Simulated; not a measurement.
Zn$_{12}$S$_{11}$N (defect cell, 24 atoms in the cell, total charge −1), run with an electronic-structure code.

```
crystal:
  lattice:
    - [3.03432738, 1.75186973, 0.0]
    - [-3.03432738, 1.75186973, 0.0]
    - [0.0, 0.0, 6.62529604]
  atoms:
    - { symbol: Zn, position: [0.0, 0.0, 0.0] }
    - { symbol: Zn, position: [0.3333333333, 0.6666666667, 0.0] }
    - { symbol: Zn, position: [0.6666666667, 0.3333333333, 0.0] }
    - { symbol: Zn, position: [0.0, 0.0, 0.5] }
    - { symbol: Zn, position: [0.3333333333, 0.6666666667, 0.5] }
    - { symbol: Zn, position: [0.6666666667, 0.3333333333, 0.5] }
    - { symbol: Zn, position: [0.3333333333, 0.3333333334, 0.25] }
    - { symbol: Zn, position: [0.6666666667, 0.0, 0.25] }
    - { symbol: Zn, position: [0.0, 0.6666666667, 0.25] }
    - { symbol: Zn, position: [0.3333333333, 1.0, 0.75] }
    - { symbol: Zn, position: [0.6666666667, 0.6666666666, 0.75] }
    - { symbol: Zn, position: [0.0, 0.3333333333, 0.75] }
    - { symbol: "N", position: [0.0, 0.0, 0.1875] }
    - { symbol: S, position: [0.3333333333, 0.6666666667, 0.1875] }
    - { symbol: S, position: [0.6666666667, 0.3333333333, 0.1875] }
    - { symbol: S, position: [0.0, 0.0, 0.6875] }
    - { symbol: S, position: [0.3333333333, 0.6666666667, 0.6875] }
    - { symbol: S, position: [0.6666666667, 0.3333333333, 0.6875] }
    - { symbol: S, position: [0.3333333333, 0.3333333334, 0.4375] }
    - { symbol: S, position: [0.6666666667, 0.0, 0.4375] }
    - { symbol: S, position: [0.0, 0.6666666667, 0.4375] }
    - { symbol: S, position: [0.3333333333, 1.0, 0.9375] }
    - { symbol: S, position: [0.6666666667, 0.6666666666, 0.9375] }
    - { symbol: S, position: [0.0, 0.3333333333, 0.9375] }
total_charge: -1
kpoints:
  mp_grid: { grid: [3, 3, 2] }
scf:
  occupations: { method: fermi_dirac, width: 0.01 }
  max_iter: 100
hamiltonian:
  xc: pbe
  pseudopotentials: { kind: paw }
output:
  forces: true
  stress: true
  populations: true
  efg:
    quadrupole_moments_barn: { Zn: 0.122, "N": 0.02044, S: -0.0694 }
    contact_densities: true
```

Launched with:
```bash
dft run input.yaml --threads 1 --pin off --max-ram 3072MiB --backend cpu --events-out ev --progress --plain --runs-dir out
```

What does the convergence history look like?

Answer. The run converged; it took 17 iterations. The residual falls at every step. The input holds a fault (a lattice far too small). The SCF closed all the same, which doesn't make the results meaningful for the real system.

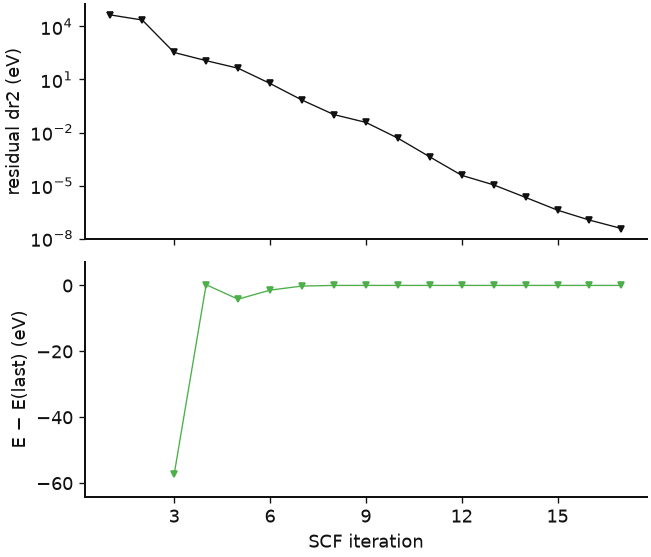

SCF iterations of a calculation: density residual dr2, Harris–Foulkes energy less its last value. The starting density is a sum of atomic densities corrected by a trained network. The first two energies lie far off the scale and aren't drawn.

Time and hardware: the run behind this (24 atoms in its input) needed 55 s of wall time on one thread of Intel Xeon 6975P-C (Granite Rapids), with a peak memory of 0.46 GiB. The host was shared with other jobs. The program was a development build.
